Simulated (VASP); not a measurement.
# Electronic density of states of CaRu₂P₂

CaRu₂P₂ in the tetragonal space group I4/mmm, a = 4.054 Å and c = 9.715 Å. Computed with rev-vdW-DF2 in VASP (11 × 11 × 11 k-points). The cell was relaxed with rev-vdW-DF2. Zero is the Fermi level.

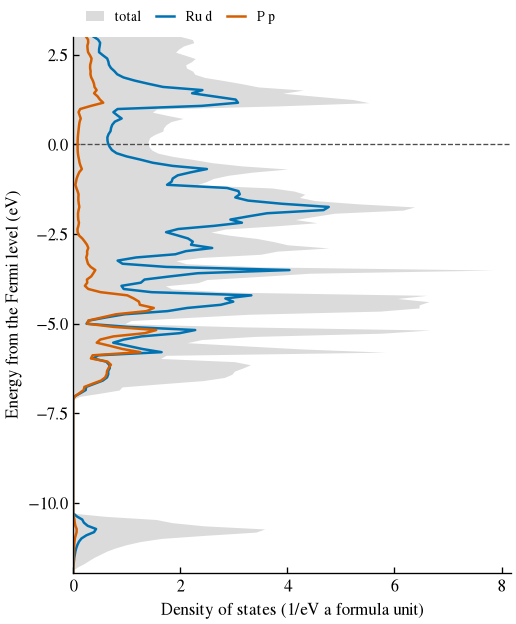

The density of states at the Fermi level is 1.4 per eV and formula unit. The filled states reach without a break from zero down to about −7.0 eV and hold 24 electrons a formula unit; taken together they are mainly Ru d (about 50 %). The next group, from −11.8 to −10.4 eV, holds 2 electrons: mainly P s (about 50 %). The run's other 22 electrons a formula unit lie deeper. Shares are parts of the total, and like the curves by orbital they count only what lies inside spheres round the atoms. Spin–orbit coupling isn't included.

Run time: 55 s on 4 MPI ranks of Intel Xeon 6975P-C (Granite Rapids), shared host (VASP, SCF and DOS, rev-vdW-DF2, CaP2Ru2, 5 atoms, k-mesh 11×11×11, cutoff 400 eV).
